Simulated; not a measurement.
**Collinear magnetic orders of CuAgO2**

Wanted: the moments of CuAgO2 and the energy of each order that was tried.

Program: an electronic-structure code. Level of theory: LDA with U = 6 eV on Cu d; plane-wave spin-polarised DFT, collinear, default PAW files, self-consistent single point. Results are calculated unless marked as measured.

## (1) Starting point

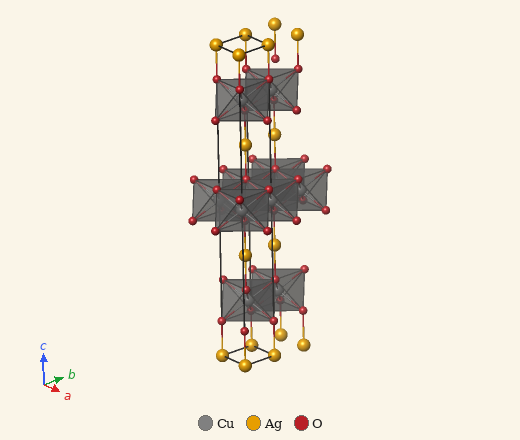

Start, viewed from a free direction; copper grey, silver orange, oxygen red. 1×2×1 cells are drawn. This picture shows the conventional cell, with its axes. Some periodic images of atoms are drawn too.

Structure file:

```cif
data_structure
_symmetry_space_group_name_H-M 'P 1'
_symmetry_Int_Tables_number 1
_cell_length_a 6.4403
_cell_length_b 6.4403
_cell_length_c 6.4403
_cell_angle_alpha 27.295
_cell_angle_beta 27.295
_cell_angle_gamma 27.295
_cell_volume 49.57
loop_
_atom_site_label
_atom_site_type_symbol
_atom_site_fract_x
_atom_site_fract_y
_atom_site_fract_z
_atom_site_occupancy
Cu1 Cu 0.50000 0.50000 0.50000 1
Ag2 Ag 0.00000 0.00000 0.00000 1
O3 O 0.11120 0.11120 0.11120 1
O4 O 0.88880 0.88880 0.88880 1
```

## (2) Run 1 (ferro +)

The first start has every moment pointing the same way.

Contents of input.yaml:

```yaml
crystal:
  lattice:
    - [1.5195505, 0.8773128902, 6.1966666667]
    - [-1.5195505, 0.8773128902, 6.1966666667]
    - [0.0, -1.7546257804, 6.1966666667]
  atoms:
    - { symbol: Cu, position: [0.5, 0.5, 0.5], spin: 1.0 }
    - { symbol: Ag, position: [0.0, 0.0, 0.0] }
    - { symbol: O, position: [0.1112, 0.1112, 0.1112] }
    - { symbol: O, position: [0.8888, 0.8888, 0.8888] }
magnetization:
  spin_polarized: true
kpoints:
  mp_grid: { grid: [12, 12, 12] }
hamiltonian:
  xc: lda
  hubbard: { sites: [{ species: Cu, l: d, u_eff: 6.0 }] }
scf:
  occupations: { method: fermi_dirac, width: 0.05 }
checkpoint:
  write: ground.run
  compress: false
  write_wavefunctions: false
  write_every: 100000
```

Command:

```bash
> dft run input.yaml --threads 2 --pin off --max-ram 5120MiB --backend cpu --events-out ev --progress --plain --runs-dir out
```

Numbers of over 12 decimals in the logs are rounded to 6 here.

Log:

```text
basis.fft_grid_basis auto: the FFT boxes are laid along the combinations [[1, 0, -1], [0, 1, -1], [0, 0, 1]] of the cell's own vectors, 3.039, 3.039 and 6.440 Å long. The dense box has 24×24×45 points. Along the cell's own vectors, as sized, it would have 45×45×45, 3.52 times as many. Of the 12 symmetry operations that the crystal satisfies within crystal.symmetry.tolerance (time reversal apart; of a slab, those that [...]
Cu: projections on atomic orbitals take those of the free atom [Ne] 3s2 3p6 3d10 4s1, of charge +0.00 (hamiltonian.pseudopotentials.projection_atoms); the dataset's partial waves leave at most 2.0e-6 of an orbital's norm unspanned inside its sphere
Ag: projections on atomic orbitals take those of the free atom [Ar 3d10] 4s2 4p6 4d10 5s1, of charge +0.00 (hamiltonian.pseudopotentials.projection_atoms); the dataset's partial waves leave at most 1.2e-5 of an orbital's norm unspanned inside its sphere
O: projections on atomic orbitals take those of the free atom [He] 2s2 2p4, of charge +0.00 (hamiltonian.pseudopotentials.projection_atoms); the dataset's partial waves leave at most 1.9e-8 of an orbital's norm unspanned inside its sphere
Engine: dft, aarch64-unknown-linux-gnu
Pseudopotentials: kind: paw
Pseudopotential: Cu, paw, valence charge 19, recommended cutoff 420 eV (normal), Cu.paw
Pseudopotential: Ag, paw, valence charge 19, recommended cutoff 420 eV (normal), Ag.paw
Pseudopotential: O, paw, valence charge 6, recommended cutoff 420 eV (normal), O.paw
Functional definition: SPW92
  exchange = slater_x
  correlation = pw_c
Crystal: 4 atoms, lattice volume = 49.565 Å³
Basis set: ecut = 420 eV, 951 PW (Γ), FFT grids on a1−a3, a2−a3, a3
Bands: 31, of which v1, the nominal top of the filled ones, is band 25 counted from 1 (24 counted from 0)
Symmetry: 12 space group operations
Space group: R-3m (ITA 166), of the structure as read, at distance tolerance 3.7e-5 Å
Magnetic group: BNS 166.97 (UNI 1327), of the structure as read, at distance tolerance 3.7e-5 Å
k-points: 189 of 1728
Non-local potential: Cu, projectors of the file, l = 0: 3, l = 1: 2, l = 2: 3, l = 3: 1
Non-local potential: Ag, projectors of the file, l = 0: 3, l = 1: 2, l = 2: 2, l = 3: 1
Non-local potential: O, projectors of the file, l = 0: 2, l = 1: 2, l = 2: 1
PAW form: soft (Blöchl's): semilocal exchange-correlation on the pseudo side does not see the compensation charge
PAW frozen core: Cu, regenerated for the run's functional, and the local potential with it (the file was generated under x = pbe(κ = 0.804, μ = 0.219515), c = pbe(β = 0.066725))
PAW frozen core: Ag, regenerated for the run's functional, and the local potential with it (the file was generated under x = pbe(κ = 0.804, μ = 0.219515), c = pbe(β = 0.066725))
PAW frozen core: O, regenerated for the run's functional, and the local potential with it (the file was generated under x = pbe(κ = 0.804, μ = 0.219515), c = pbe(β = 0.066725))
PAW one-centre angular grid: Cu, 590 points (default); XC on 64 Gauss nodes
PAW one-centre angular grid: Ag, 590 points (default); XC on 64 Gauss nodes
PAW one-centre angular grid: O, 110 points (default); XC on 64 Gauss nodes
Initial density: superposition of atomic densities (chi_scale 0.1, normalization cell, long waves kept (reshape's long-wave potential 0.64 eV rms))
Starting moments: Σ|m| = 1 μB on 1 of 4 sites
Initial wavefunctions: pseudopotential atomic-orbital guess
Functional: x = slater, c = lda
SCF iter   1: F=—  HF=-15119.735467 eV  |F-HF|=—  |Δ(HF+E_count)|=         —  Δρ=7.27e-2 (↑7.27e-2 ↓5.82e-2)  dr2=7.85e0  dr2_m=7.51e-1  M=0.628 μB ∫|m|=0.641 μB  β_m=0.30  ethr=3.10e-3  ⟨swp⟩=5.5  Hψ=42519  notcnv=0
preconditioner: auto → Kerker (q_TF=auto, 2.732 Å⁻¹)  [metal: Δε(μ)=0.001 eV  Ē_g=12.288 eV  σ=0.050 eV  W_gap=0.01  n_scr=16 (ndim 8)  ℏωp=30.8 eV  f_vac=0.011  D(μ)=2.47/eV (n_scr^D=28)]
spin=Collinear: Kerker preconditioning applied to the charge; magnetization (m = ρ↑ − ρ↓) channel mixes plain (no charge-response kernel on spin).
SCF iter   2: F=—  HF=-15119.089819 eV  |F-HF|=—  |Δ(HF+E_count)|=   6.46e-1  Δρ=4.07e-2 (↑4.07e-2 ↓2.99e-2)  dr2=3.14e0  dr2_m=2.59e-1  M=0.837 μB ∫|m|=0.843 μB  β_m=0.30  ethr=3.10e-3  ⟨swp⟩=3.0  Hψ=22938  notcnv=0  defer=317
SCF iter   3: F=—  HF=-15118.934908 eV  |F-HF|=—  |Δ(HF+E_count)|=   1.55e-1  Δρ=2.29e-2 (↑2.29e-2 ↓1.51e-2)  dr2=8.56e-1  dr2_m=1.13e-1  M=1.038 μB ∫|m|=1.044 μB  β_m=0.30  ethr=3.10e-3  ⟨swp⟩=2.5  Hψ=18465  notcnv=0  defer=362
SCF iter   4: F=—  HF=-15118.830340 eV  |F-HF|=—  |Δ(HF+E_count)|=   1.05e-1  Δρ=1.64e-2 (↑1.64e-2 ↓1.09e-2)  dr2=4.07e-1  dr2_m=6.64e-2  M=1.179 μB ∫|m|=1.187 μB  β_m=0.30  ethr=1.71e-3  ⟨swp⟩=2.1  Hψ=15573  notcnv=0  defer=378
SCF iter   5: F=—  HF=-15118.755771 eV  |F-HF|=—  |Δ(HF+E_count)|=   7.46e-2  Δρ=2.84e-2 (↑1.13e-2 ↓2.84e-2)  dr2=3.27e-1  dr2_m=8.62e-2  M=1.088 μB ∫|m|=1.103 μB  β_m=0.30  ethr=8.14e-4  ⟨swp⟩=2.8  Hψ=17765  notcnv=0  defer=378
SCF iter   6: F=—  HF=-15118.791817 eV  |F-HF|=—  |Δ(HF+E_count)|=   3.60e-2  Δρ=1.66e-2 (↑1.06e-2 ↓1.66e-2)  dr2=1.05e-1  dr2_m=4.12e-2  M=1.191 μB ∫|m|=1.206 μB  β_m=1.00  ethr=6.53e-4  ⟨swp⟩=1.8  Hψ=14230  notcnv=0  defer=378
SCF iter   7: F=—  HF=-15118.826966 eV  |F-HF|=—  |Δ(HF+E_count)|=   3.51e-2  Δρ=8.48e-3 (↑8.48e-3 ↓5.37e-3)  dr2=6.58e-3  dr2_m=2.06e-2  M=1.361 μB ∫|m|=1.385 μB  β_m=1.00  ethr=2.11e-4  ⟨swp⟩=2.0  Hψ=18929  notcnv=0  defer=378
SCF iter   8: F=—  HF=-15118.838976 eV  |F-HF|=—  |Δ(HF+E_count)|=   1.20e-2  Δρ=5.69e-3 (↑4.30e-3 ↓5.69e-3)  dr2=4.73e-3  dr2_m=9.95e-3  M=1.474 μB ∫|m|=1.501 μB  β_m=1.00  ethr=1.32e-5  ⟨swp⟩=2.1  Hψ=18861  notcnv=0  defer=378
SCF iter   9: F=—  HF=-15118.851269 eV  |F-HF|=—  |Δ(HF+E_count)|=   1.23e-2  Δρ=4.67e-3 (↑2.44e-3 ↓4.67e-3)  dr2=3.99e-3  dr2_m=4.93e-3  M=1.548 μB ∫|m|=1.579 μB  β_m=1.00  ethr=9.46e-6  ⟨swp⟩=2.0  Hψ=21166  notcnv=0  defer=378
SCF iter  10: F=—  HF=-15118.862320 eV  |F-HF|=—  |Δ(HF+E_count)|=   1.11e-2  Δρ=6.45e-3 (↑2.42e-3 ↓6.45e-3)  dr2=2.07e-2  dr2_m=5.17e-3  M=1.616 μB ∫|m|=1.649 μB  β_m=1.00  ethr=7.98e-6  ⟨swp⟩=2.0  Hψ=16111  notcnv=0  defer=378
[...]
spin-set hold released at iteration 12 (site moments contracting): the magnetisation degrees of freedom join the quasi-Newton model from the next iteration; the mixer history was flushed
[...]
SCF iter  14: F=—  HF=-15118.889487 eV  |F-HF|=—  |Δ(HF+E_count)|=   6.81e-3  Δρ=6.36e-3 (↑1.71e-3 ↓6.36e-3)  dr2=2.33e-2  dr2_m=4.35e-3  M=1.735 μB ∫|m|=1.775 μB  β_m=0.12  ethr=7.28e-6  ⟨swp⟩=2.0  Hψ=21000  notcnv=0  defer=378  recentre
SCF iter  15: F=—  HF=-15118.886720 eV  |F-HF|=—  |Δ(HF+E_count)|=   2.77e-3  Δρ=1.34e-3 (↑1.34e-3 ↓1.19e-3)  dr2=1.06e-3  dr2_m=5.34e-4  M=1.710 μB ∫|m|=1.750 μB  β_m=0.38  ethr=7.28e-6  ⟨swp⟩=2.0  Hψ=20888  notcnv=0  defer=378
SCF iter  16: F=—  HF=-15118.889063 eV  |F-HF|=—  |Δ(HF+E_count)|=   2.34e-3  Δρ=8.88e-4 (↑3.24e-4 ↓8.88e-4)  dr2=2.19e-4  dr2_m=1.12e-4  M=1.749 μB ∫|m|=1.795 μB  β_m=0.69  ethr=2.12e-6  ⟨swp⟩=2.0  Hψ=21863  notcnv=0  defer=378
SCF iter  17: F=—  HF=-15118.889144 eV  |F-HF|=—  |Δ(HF+E_count)|=   8.11e-5  Δρ=7.86e-4 (↑2.04e-4 ↓7.86e-4)  dr2=2.01e-4  dr2_m=6.89e-5  M=1.747 μB ∫|m|=1.793 μB  β_m=0.85  ethr=4.38e-7  ⟨swp⟩=1.0  Hψ=12565  notcnv=0  defer=378
SCF iter  18: F=—  HF=-15118.889137 eV  |F-HF|=—  |Δ(HF+E_count)|=   6.38e-6  Δρ=1.51e-4 (↑9.95e-5 ↓1.51e-4)  dr2=7.98e-6  dr2_m=5.35e-6  M=1.748 μB ∫|m|=1.795 μB  β_m=0.92  ethr=4.02e-7  ⟨swp⟩=2.0  Hψ=16648  notcnv=0  defer=378
SCF iter  19: F=—  HF=-15118.889138 eV  |F-HF|=—  |Δ(HF+E_count)|=   7.83e-7  Δρ=1.25e-4 (↑2.64e-5 ↓1.25e-4)  dr2=9.68e-6  dr2_m=1.27e-6  M=1.749 μB ∫|m|=1.796 μB  β_m=0.91  ethr=1.60e-8  ⟨swp⟩=2.2  Hψ=17109  notcnv=0  defer=378
SCF iter  20: F=—  HF=-15118.889138 eV  |F-HF|=—  |Δ(HF+E_count)|=   3.53e-7  Δρ=6.89e-5 (↑1.80e-5 ↓6.89e-5)  dr2=3.82e-6  dr2_m=3.55e-7  M=1.749 μB ∫|m|=1.797 μB  β_m=0.94  ethr=1.60e-8  ⟨swp⟩=1.0  Hψ=11379  notcnv=0  defer=378
iter 21 met the thresholds in force, and the SCF goes on: an eigenvalue changes by 1.92 meV, over its tolerance of 0.50 meV (output.eigenvalues, Limitations)
SCF iter  21: F=-15118.889137 eV  HF=-15118.889138 eV  |F-HF|=9.46e-8  |Δ(HF+E_count)|=   3.97e-7  Δρ=7.81e-6 (↑4.32e-6 ↓7.81e-6)  dr2=9.02e-8  dr2_m=4.92e-9  M=1.749 μB ∫|m|=1.796 μB  β_m=0.93  ethr=2.00e-10  ⟨swp⟩=2.0  Hψ=28032  notcnv=0
SCF iter  22: F=-15118.889138 eV  HF=-15118.889138 eV  |F-HF|=1.58e-8  |Δ(HF+E_count)|=   9.82e-9  Δρ=5.66e-6 (↑2.58e-6 ↓5.66e-6)  dr2=1.86e-8  dr2_m=3.14e-9  M=1.749 μB ∫|m|=1.796 μB  ethr=1.80e-10  ⟨swp⟩=1.0  Hψ=26518  notcnv=0
SCF 1 converged in 22 iterations: F = -15118.889138 eV  dr2 = 1.86e-8
  greatest PAW one-centre occupation: 1.002 electrons in one spin orbital (limit 2), on the Ag atom at site 1 (counted from 0), in its partial waves of l = 0
SCF converged after 22 iterations
an eigenvalue changed by more than its tolerance at an iteration that met the thresholds in force, so the SCF went on 1 time: the last check found none over its tolerance
Magnetization: 1.7492 μB (25.8746 up, 24.1254 down)
Absolute magnetization: 1.7937 μB (∫|ρ↑−ρ↓|, with the PAW one-centre terms)
Spin contamination: 0.0185 ħ² per cell (⟨S²⟩ above its minimum at these occupations)
Per-site moments (μB) at R_I (Å): [(0.716263, 0.839509), (0.063793, 0.852723), (0.446214, 0.839509), (0.446214, 0.839509)]
Free energy (F): -15118.889138 eV
Harris-Foulkes:  -15118.889138 eV  (|F-HF|=1.58e-8)
Internal energy: -15118.876142 eV  (E = F + TS)
E sigma→0 (E₀):  -15118.882640 eV
Entropy (-TS):   -0.012996 eV (-3.249 meV/atom)
Fermi energy:    10.130085 eV
--- Per-component energies (eV) ---
  E_band       = -816.924539
  E_kinetic    = 1163.839842
  E_local      = -8164.772572  (includes V_loc(G=0)·N_el)
  E_nonlocal   = 578.666131
  E_hartree    = 3544.344021
  E_xc         = -413.234838
  E_vxc        = -530.659283  (∫ρ·V_xc dr)
  E_hubbard    = 1.463133  (on-site DFT+U / exact-exchange correction)
  E_vhub       = -24.959733  (the Hubbard potential's part of the band-sum identity)
  E_paw        = -5651.578686  (= ΣΔE_a)
  E_vpaw       = -927.740602  (= ΣTr[D̂ρ^β])
  E_aug_tail   = 0.005309  (compensation charges beyond the density's cutoff)
  E_ewald      = -6178.976792
  E_core_change = 1.368311  (= ΣΔE_core)
  E_smearing   = -0.012996  (= −TS)
  E_closure    = 0.000000  (closes the sum)
  Σ components = -15118.889138   (vs F -15118.889138, Δ=0.00e0)
Occupation matrices written to <dir>
```

It took 25 s on 2 threads of Arm Neoverse V2, shared host; peak memory 0.73 GiB.

Site moment by atom:

```csv
atom,site moment (μB)
Cu1,0.716
Ag2,0.064
O3,0.446
O4,0.446
```

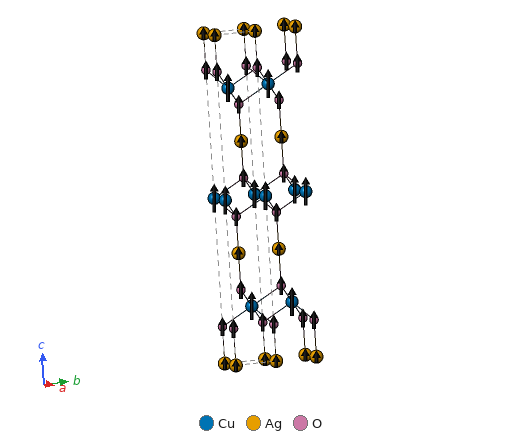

Site moment as arrows, the longest 0.716 μB. Up and down stand for the sign. Arrows give size and sign along the axis of quantisation, drawn up and down the page. Each arrow also spans its atom, so small moments look longer than they are. 1×2×1 conventional cells are drawn. Some periodic images of atoms are drawn too.

The run ends ferromagnetic, with moments up to 0.716 μB.

## (3) Run 2 (antiferro q=(0,1/2,1/2) +−)

Wavevectors q are in fractions of the reciprocal vectors of the first cell as typed.

Opposed moments come next; the k mesh has the same density, so that energies compare.

The shells start from the occupation matrices of the lowest run so far, in the hope that the orders share one orbital state.

This order needs a doubled cell of 8 atoms.

Contents of input.yaml:

```yaml
crystal:
  lattice:
    - [1.5195505, 0.8773128902, 6.1966666667]
    - [-3.039101, 1.7546257804, 12.3933333334]
    - [-1.5195505, -0.8773128902, 12.3933333334]
  atoms:
    - { symbol: Cu, position: [0.5, 0.0, 0.5], spin: 1.0 }
    - { symbol: Cu, position: [0.5, 0.5, 0.5], spin: -1.0 }
    - { symbol: Ag, position: [0.0, 0.0, 0.0] }
    - { symbol: Ag, position: [0.0, 0.5, 0.0] }
    - { symbol: O, position: [0.1112, 0.0, 0.1112] }
    - { symbol: O, position: [0.1112, 0.5, 0.1112] }
    - { symbol: O, position: [0.8888, 0.0, 0.8888] }
    - { symbol: O, position: [0.8888, 0.5, 0.8888] }
magnetization:
  spin_polarized: true
kpoints:
  mp_grid: { grid: [12, 6, 12] }
hamiltonian:
  xc: lda
  hubbard:
    occupation_matrices:
      a0_more:
        matrix:
          - [0.9971, 0.0, 0.0, 0.0, 0.0]
          - [0.0, 0.993, 0.0, 0.0, -0.0046]
          - [0.0, 0.0, 0.993, -0.0046, 0.0]
          - [0.0, 0.0, -0.0046, 0.993, 0.0]
          - [0.0, -0.0046, 0.0, 0.0, 0.993]
      a0_less:
        matrix:
          - [0.9946, 0.0, 0.0, 0.0, 0.0]
          - [0.0, 0.7932, 0.0, 0.0, -0.157]
          - [0.0, 0.0, 0.7932, -0.157, 0.0]
          - [0.0, 0.0, -0.157, 0.8725, 0.0]
          - [0.0, -0.157, 0.0, 0.0, 0.8725]
    sites:
      - { site: 0, l: d, u_eff: 6.0, starting_ns: [{ spin: up, occupation_matrix: a0_more }, { spin: down, occupation_matrix: a0_less }] }
      - { site: 1, l: d, u_eff: 6.0, starting_ns: [{ spin: up, occupation_matrix: a0_less }, { spin: down, occupation_matrix: a0_more }] }
scf:
  occupations: { method: fermi_dirac, width: 0.05 }
  lower_state_search: "off"
checkpoint:
  write: ground.run
  compress: false
  write_wavefunctions: false
  write_every: 100000
```

Log:

```text
[...]
Crystal: 8 atoms, lattice volume = 99.131 Å³
Basis set: ecut = 420 eV, 1925 PW (Γ), FFT grids on a1, a2−a3, −2a1+a3
Bands: 62, of which v1, the nominal top of the filled ones, is band 50 counted from 1 (49 counted from 0)
Symmetry: 4 space group operations
[...]
k-points: 260 of 864
[...]
Starting moments: Σ|m| = 2 μB on 2 of 8 sites
Starting magnetic order: antiferromagnet; a translation exchanges its spin sublattices: spin-degenerate at every k-point
[...]
SCF iter   1: F=—  HF=-30240.308928 eV  |F-HF|=—  |Δ(HF+E_count)|=         —  Δρ=6.12e-2 (↑6.12e-2 ↓6.12e-2)  dr2=1.90e1  dr2_m=1.58e-1  M=0.000 μB ∫|m|=2.276 μB  β_m=0.30  ethr=3.10e-3  ⟨swp⟩=5.5  Hψ=52772  notcnv=0  defer=51
[...]
SCF iter  23: F=-30237.664261 eV  HF=-30237.664261 eV  |F-HF|=1.55e-8  |Δ(HF+E_count)|=   5.17e-8  Δρ=2.92e-6 (↑2.92e-6 ↓2.92e-6)  dr2=1.80e-8  dr2_m=4.41e-9  M=0.000 μB ∫|m|=2.389 μB  ethr=8.14e-11  ⟨swp⟩=1.0  Hψ=45287  notcnv=0
SCF 1 converged in 23 iterations: F = -30237.664261 eV  dr2 = 1.80e-8
[...]
SCF converged after 23 iterations
Magnetization: 0.0000 μB (50.0000 up, 50.0000 down)
Absolute magnetization: 2.4178 μB (∫|ρ↑−ρ↓|, with the PAW one-centre terms)
[...]
Per-site moments (μB) at R_I (Å): [(0.667158, 0.839509), (-0.667158, 0.839509), (-0.021826, 0.852723), (0.021826, 0.852723), (-0.151799, 0.839509), (0.151799, 0.839509), (-0.151799, 0.839509), (0.151799, 0.839509)]
Free energy (F): -30237.664261 eV
[...]
Internal energy: -30237.629319 eV  (E = F + TS)
E sigma→0 (E₀):  -30237.646790 eV
Entropy (-TS):   -0.034942 eV (-4.368 meV/atom)
Fermi energy:    10.252646 eV
[...]
--- Specified on-site occupations, and those of the state reported ---
  electrons in the specified blocks: 18.5902 specified, 18.5878 found
  site 1 (l=d) ↑: largest change of an orbital's occupation 0.0333; electrons 4.3260 specified, 4.3462 found; spectral distance 0.0380
  site 0 (l=d) ↓: largest change of an orbital's occupation 0.0333; electrons 4.3260 specified, 4.3462 found; spectral distance 0.0380
[...]
Occupation matrices written to <dir>
```

The job ended after 84 s (2 threads; peak memory 2.2 GiB; 2.8 min of CPU time).

Site moment by atom:

```csv
atom,site moment (μB)
Cu1,0.667
Cu2,-0.667
Ag3,-0.022
Ag4,0.022
O5,-0.152
O6,0.152
O7,-0.152
O8,0.152
```

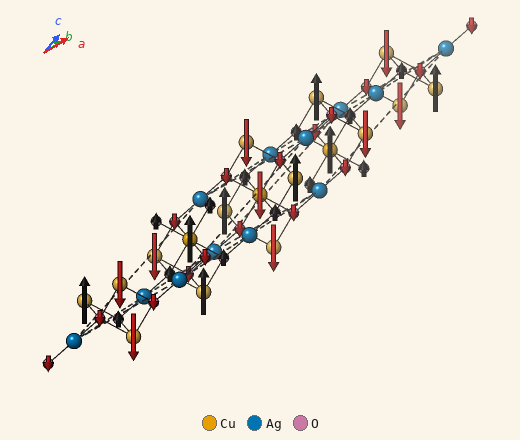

Site moment as arrows, the longest 0.667 μB. Up and down stand for the sign. Arrows give size and sign along the axis of quantisation, drawn up and down the page. Each arrow also spans its atom, so small moments look longer than they are. The two directions have two colours. Some periodic images of atoms are drawn too.

The run ends antiferromagnetic, with moments up to 0.667 μB, 14.3 meV an atom above the first run in free energy.

## (4) Order 3, typed as antiferro q=(0,0,1/2) +−

A self-consistent run from these starting moments shows which magnetic state they lead to.

To compare like with like, the orbital state of the lowest run so far is carried over.

The cell is doubled to 8 atoms to hold this order.

This run holds the same structure in another cell (b 12.881 → 6.440 Å, c 12.517 → 12.881 Å, α 13.6 → 27.3°, β 23.9 → 27.3°).

input.yaml, the sections that differ from step 3:

```yaml
crystal:
  lattice:
    - [1.5195505, 0.8773128902, 6.1966666667]
    - [-1.5195505, 0.8773128902, 6.1966666667]
    - [0.0, -3.5092515608, 12.3933333334]
  atoms:
    - { symbol: Cu, position: [0.5, 0.5, 0.25], spin: 1.0 }
    - { symbol: Cu, position: [0.5, 0.5, 0.75], spin: -1.0 }
    - { symbol: Ag, position: [0.0, 0.0, 0.0] }
    - { symbol: Ag, position: [0.0, 0.0, 0.5] }
    - { symbol: O, position: [0.1112, 0.1112, 0.0556] }
    - { symbol: O, position: [0.1112, 0.1112, 0.5556] }
    - { symbol: O, position: [0.8888, 0.8888, 0.4444] }
    - { symbol: O, position: [0.8888, 0.8888, 0.9444] }
kpoints:
  mp_grid: { grid: [12, 12, 6] }
# magnetization, hamiltonian, scf, checkpoint: as in step 3
```

Log:

```text
[...]
Crystal: 8 atoms, lattice volume = 99.131 Å³
Basis set: ecut = 420 eV, 1917 PW (Γ), FFT grids on a1−a2, a2, −a1−a2+a3
Bands: 62, of which v1, the nominal top of the filled ones, is band 50 counted from 1 (49 counted from 0)
Symmetry: 4 space group operations
[...]
k-points: 242 of 864
[...]
Starting moments: Σ|m| = 2 μB on 2 of 8 sites
[...]
Free energy (F): -30237.683872 eV
[...]
Internal energy: -30237.655095 eV  (E = F + TS)
E sigma→0 (E₀):  -30237.669483 eV
Entropy (-TS):   -0.028776 eV (-3.597 meV/atom)
Fermi energy:    10.203596 eV
[...]
--- Specified on-site occupations, and those of the state reported ---
  electrons in the specified blocks: 18.5902 specified, 18.5847 found
[...]
Occupation matrices written to <dir>
[key lines of the parts left out:]
SCF converged after 26 iterations
Magnetization: 0.0000 μB (50.0000 up, 50.0000 down)
```

The job ended after 91 s (2 threads; peak memory 2 GiB; 3 min of CPU time).

[end of part 1 of 2]

[Logs and program files are shortened in this print: banners, set-up blocks, solver, clock and traceback lines can be left out without a mark of their own.]

[Logs are printed without paths, hosts, clocks, repeated set-up lines and the standing remarks that a program may print on its own settings, such as how far it seeks lower states.]

[Hosts, paths, dates, database ids (printed as entryN), source tags and the programs' standing remarks are cut or masked in the printed files.]

[Where a cell is said to come from a database of computed structures, the database is the Materials Project.]
